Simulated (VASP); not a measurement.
# Electron bands of LaBi, by element

LaBi in the cubic space group Fm3̄m, with a = 6.504 Å. Computed with LDA and spin–orbit coupling in VASP (6 × 6 × 6 k-points). The size of the dots shows how much of each state lies on each element, as shares of the weight projected on atoms.

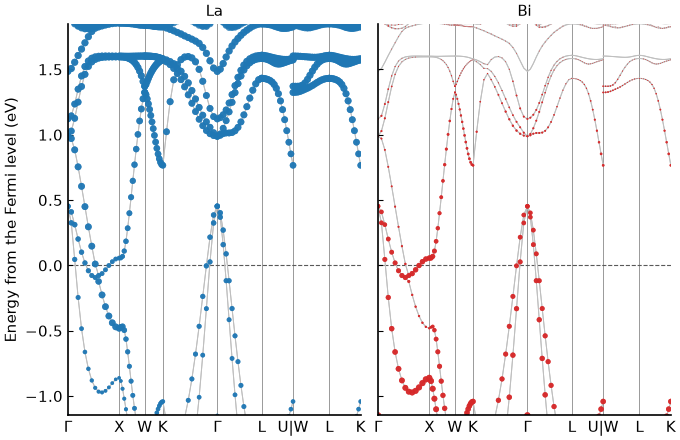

Within 0.3 eV of the Fermi level the states on these lines have 57 % of their weight on La and 43 % on Bi.

Cost of the run (VASP, SCF and bands, LDA, spin-orbit, LaBi, 2 atoms, k-mesh 6×6×6, cutoff 400 eV): 8.4 min of wall time on 2 MPI ranks of Intel Xeon Platinum 8488C (Sapphire Rapids), shared host.
